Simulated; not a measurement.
# Run report: C2H3FSe, geometry relaxation

- system: C2H3FSe, SMILES FCC=[Se]
- method: RKS PBE0-D4/def2-TZVP

The geometry: PBE-D4/def2-SVP start.

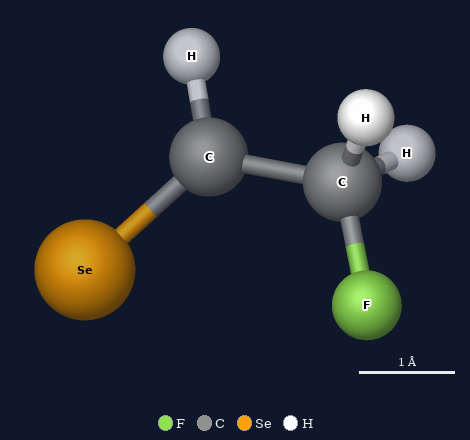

The structure as given in the input (ball-and-stick view, seen at a tilt). Bond lengths as drawn: C–C 1.49 Å, C–F 1.37 Å, C–H 1.11 to 1.12 Å and C–Se 1.77 Å.

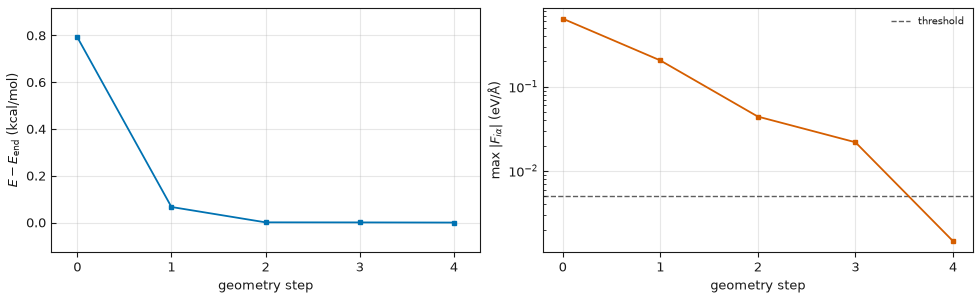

Progress of the relaxation, step by step (the first geometry is step 0 here and step 1 in the log).

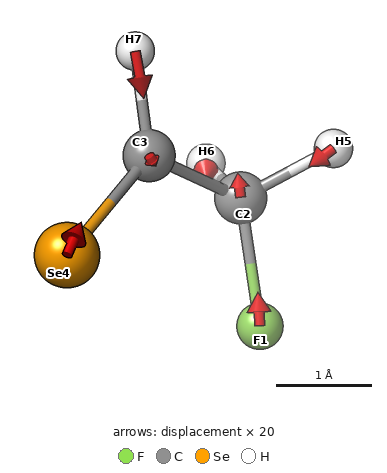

The starting structure with the displacements as red arrows, magnified 20 times (ball-and-stick view, seen at a tilt). The two geometries are laid on each other by the best rigid fit. The energy falls by 0.79 kcal/mol in 4 geometry steps. The largest force component goes from 0.65 to 0.0015 eV/Å. H7 moves most after the best rigid fit: 0.026 Å. Largest moves by element: H 0.026 Å, Se 0.022 Å, F 0.019 Å, C 0.014 Å. Distances before and after: C2–H5 1.121 → 1.100 Å, C3–Se4 1.766 → 1.745 Å, C3–H7 1.111 → 1.091 Å, C2–C3 1.492 → 1.480 Å. (Atoms are counted from 1 in the order of the input.)

These pictures come from the run below.

**Input**
```yaml
crystal:
  periodic: [false, false, false]
  atoms:
    - {symbol: F, position_ang: [-1.479831, 0.792849, 0.207856]}
    - {symbol: C, position_ang: [-0.133893, 0.573154, 0.295582]}
    - {symbol: C, position_ang: [0.332769, -0.694390, -0.337059]}
    - {symbol: Se, position_ang: [-0.683618, -1.883314, -1.156978]}
    - {symbol: H, position_ang: [0.418845, 1.426664, -0.175521]}
    - {symbol: H, position_ang: [0.177340, 0.565282, 1.372132]}
    - {symbol: H, position_ang: [1.429587, -0.848345, -0.251712]}
basis:
  gaussian: {orbitals: def2-TZVP}
hamiltonian: {xc: pbe0, dispersion: d4}
relax: {f_tol: 0.005, max_steps: 150}
```

Launched with:
```bash
dft run in.yaml --threads 2 --pin off --events-out ev --progress --plain --max-ram 4352MiB
```

**The program's output**
```
Functional definition: PBE0
  name "PBE0"
  cite "Adamo & Barone, J. Chem. Phys. 110, 6158 (1999) doi:10.1063/1.478522"
  cite "Perdew, Burke & Ernzerhof, Phys. Rev. Lett. 77, 3865 (1996) doi:10.1103/PhysRevLett.77.3865"
  parent pbe
  parameter a = 0.25
  parameter kappa = 0.804
  parameter beta = 0.06672455060314922
  exchange = (1 - a)*pbe_x(kappa = kappa, mu = beta*pi^2/3) + a*exact_x
  correlation = pbe_c(beta = beta)
1060 factors; their error is unknown
mean field evaluation 1: about -70171.5793 eV, gradient 4.8e1 eV
mean field evaluation 2: about -70160.8840 eV, gradient 7.5e1 eV
mean field evaluation 4: about -70176.8077 eV, gradient 5.5e0 eV
mean field evaluation 8: about -70177.2757 eV, gradient 5.4e-1 eV
mean field evaluation 16: about -70177.2760 eV, gradient 3.3e-5 eV
mean field -70177.27601819 eV, -2578.9673258023 hartree, gradient 3.3e-5 eV, S^2 0.000000; 0 other end points of the search recorded, 0 dependent functions left out
the calculation of the forces begins
reference -70177.27604243 eV, -2578.9673266931 hartree; 29, 29 occupied and 130, 130 virtual orbitals, 1060 factors
relax step   1: F+E_penalty+E_count = -70177.38329104 eV  Δ(F+E_penalty+E_count) = +0.000e0 eV  max|allowed force component| = 6.466e-1 eV/Å  Δτ_max = 0.0000 Å  (30 SCF iters, accepted)
these checks for a lower state are left out or cut short: starts, cluster_reference, orbital_swaps, neighbouring_geometries, increment
1060 factors; their error is unknown
mean field -70177.30727152 eV, -2578.9684743410 hartree, gradient 1.6e-5 eV, S^2 0.000000; 0 other end points of the search recorded, 0 dependent functions left out
the calculation of the forces begins
reference -70177.30729563 eV, -2578.9684752272 hartree; 29, 29 occupied and 130, 130 virtual orbitals, 1060 factors
relax step   2: F+E_penalty+E_count = -70177.41478066 eV  Δ(F+E_penalty+E_count) = -3.149e-2 eV  max|allowed force component| = 2.060e-1 eV/Å  Δτ_max = 0.0200 Å  (34 SCF iters, accepted)
these checks for a lower state are left out or cut short: starts, cluster_reference, orbital_swaps, neighbouring_geometries, increment
1060 factors; their error is unknown
mean field -70177.31002615 eV, -2578.9685755719 hartree, gradient 1.6e-5 eV, S^2 0.000000; 0 other end points of the search recorded, 0 dependent functions left out
the calculation of the forces begins
reference -70177.31005020 eV, -2578.9685764556 hartree; 29, 29 occupied and 130, 130 virtual orbitals, 1060 factors
relax step   3: F+E_penalty+E_count = -70177.41763132 eV  Δ(F+E_penalty+E_count) = -2.851e-3 eV  max|allowed force component| = 4.422e-2 eV/Å  Δτ_max = 0.0079 Å  (35 SCF iters, accepted)
these checks for a lower state are left out or cut short: starts, cluster_reference, orbital_swaps, neighbouring_geometries, increment
1060 factors; their error is unknown
mean field evaluation 32: about -70176.8917 eV, gradient 5.9e-1 eV
mean field -70177.31004921 eV, -2578.9685764193 hartree, gradient 1.6e-5 eV, S^2 0.000000; 0 other end points of the search recorded, 0 dependent functions left out
the calculation of the forces begins
reference -70177.31007326 eV, -2578.9685773030 hartree; 29, 29 occupied and 130, 130 virtual orbitals, 1060 factors
relax step   4: F+E_penalty+E_count = -70177.41764439 eV  Δ(F+E_penalty+E_count) = -1.306e-5 eV  max|allowed force component| = 2.189e-2 eV/Å  Δτ_max = 0.0021 Å  (36 SCF iters, accepted)
these checks for a lower state are left out or cut short: starts, cluster_reference, orbital_swaps, neighbouring_geometries, increment
1060 factors; their error is unknown
mean field -70177.31007867 eV, -2578.9685775020 hartree, gradient 1.6e-5 eV, S^2 0.000000; 0 other end points of the search recorded, 0 dependent functions left out
the calculation of the forces begins
reference -70177.31010272 eV, -2578.9685783855 hartree; 29, 29 occupied and 130, 130 virtual orbitals, 1060 factors
relax step   5: F+E_penalty+E_count = -70177.41766952 eV  Δ(F+E_penalty+E_count) = -2.513e-5 eV  max|allowed force component| = 1.461e-3 eV/Å  Δτ_max = 0.0015 Å  (36 SCF iters, accepted)
1060 factors; their error is unknown
mean field evaluation 64: about -70177.3101 eV, gradient 2.1e-3 eV
mean field -70177.31007867 eV, -2578.9685775020 hartree, gradient 1.6e-5 eV, S^2 0.000000; 1 other end points of the search recorded, 0 dependent functions left out
the calculation of the forces begins
reference -70177.31010272 eV, -2578.9685783855 hartree; 29, 29 occupied and 130, 130 virtual orbitals, 1060 factors
Total energy: -70177.41769356 eV, -2578.9725322762 hartree
Atom 0 at    -1.461424     0.792068     0.210374 Å, force     0.001461     0.000260     0.000396 eV/Å
Atom 1 at    -0.120404     0.571495     0.296795 Å, force    -0.001411    -0.000717    -0.000820 eV/Å
Atom 2 at     0.326825    -0.689479    -0.335162 Å, force     0.000010     0.000315     0.000099 eV/Å
Atom 3 at    -0.666173    -1.872410    -1.148368 Å, force     0.000175     0.000057     0.000126 eV/Å
Atom 4 at     0.408684     1.412958    -0.174483 Å, force    -0.000096     0.000716    -0.000669 eV/Å
Atom 5 at     0.169690     0.560354     1.357838 Å, force    -0.000249    -0.000382     0.000873 eV/Å
Atom 6 at     1.404001    -0.843086    -0.252693 Å, force     0.000110    -0.000249    -0.000006 eV/Å
Dipole moment:     0.497836     0.255243     0.219681 e Å
```

**Trajectory as extended XYZ (Å, eV, eV/Å), 5 frames, from step=1 to step=5**
```
7
Properties=species:S:1:pos:R:3:forces:R:3 step=1 energy=-70177.38329
F    -1.4798    0.7928    0.2079    0.4174  -0.0792   0.0210
C    -0.1339    0.5732    0.2956    0.5655   0.1906   0.1936
C     0.3328   -0.6944   -0.3371   -0.0995  -0.2032  -0.1280
Se   -0.6836   -1.8833   -1.1570    0.4553   0.4414   0.3164
H     0.4188    1.4267   -0.1755   -0.4058  -0.4350   0.2043
H     0.1773    0.5653    1.3721   -0.2862  -0.0097  -0.5593
H     1.4296   -0.8483   -0.2517   -0.6466   0.0952  -0.0480
7
Properties=species:S:1:pos:R:3:forces:R:3 step=2 energy=-70177.41478
F    -1.4642    0.7894    0.2084    0.0362   0.0114   0.0120
C    -0.1234    0.5725    0.2969    0.2060   0.0387   0.0541
C     0.3279   -0.6909   -0.3357   -0.0198  -0.0586  -0.0374
Se   -0.6722   -1.8758   -1.1511    0.1438   0.1472   0.1048
H     0.4116    1.4184   -0.1750   -0.1195  -0.1496   0.0729
H     0.1716    0.5624    1.3634   -0.0785  -0.0036  -0.1888
H     1.4100   -0.8441   -0.2524   -0.1682   0.0145  -0.0175
7
Properties=species:S:1:pos:R:3:forces:R:3 step=3 energy=-70177.41763
F    -1.4612    0.7919    0.2103   -0.0288   0.0039  -0.0024
C    -0.1212    0.5716    0.2966    0.0442  -0.0132  -0.0034
C     0.3272   -0.6891   -0.3356   -0.0101   0.0073   0.0108
Se   -0.6662   -1.8719   -1.1477   -0.0058  -0.0110  -0.0091
H     0.4086    1.4127   -0.1739   -0.0002   0.0102  -0.0069
H     0.1699    0.5602    1.3571   -0.0030  -0.0012   0.0113
H     1.4041   -0.8434   -0.2525    0.0037   0.0040  -0.0003
7
Properties=species:S:1:pos:R:3:forces:R:3 step=4 energy=-70177.41764
F    -1.4612    0.7919    0.2102   -0.0180   0.0044  -0.0002
C    -0.1208    0.5715    0.2970    0.0219  -0.0107   0.0057
C     0.3266   -0.6901   -0.3339   -0.0015   0.0120  -0.0165
Se   -0.6661   -1.8720   -1.1488   -0.0006  -0.0034   0.0037
H     0.4089    1.4124   -0.1747   -0.0012   0.0000  -0.0017
H     0.1696    0.5608    1.3580   -0.0021   0.0015   0.0023
H     1.4041   -0.8426   -0.2534    0.0017  -0.0038   0.0067
7
Properties=species:S:1:pos:R:3:forces:R:3 step=5 energy=-70177.41767
F    -1.4614    0.7921    0.2104    0.0015   0.0003   0.0004
C    -0.1204    0.5715    0.2968   -0.0014  -0.0007  -0.0008
C     0.3268   -0.6895   -0.3352    0.0000   0.0003   0.0001
Se   -0.6662   -1.8724   -1.1484    0.0002   0.0001   0.0001
H     0.4087    1.4130   -0.1745   -0.0001   0.0007  -0.0007
H     0.1697    0.5604    1.3578   -0.0002  -0.0004   0.0009
H     1.4040   -0.8431   -0.2527    0.0001  -0.0002   0.0000
```

**Results in brief**

- outcome: converged
- total energy: −70177.4177 eV
- mean-field energy: −70177.3101 eV
- dispersion energy: −0.1076 eV
- SCF solution under orbital rotations: stable
- largest force (length of the vector) at the end: 0.002 eV/Å
- dipole moment: 2.89 D
- hardware: 2 threads of Arm Neoverse V1, 23 GiB of memory available, shared host
- wall time: 22 s (CPU time 42 s)
- peak memory: 0.35 GiB
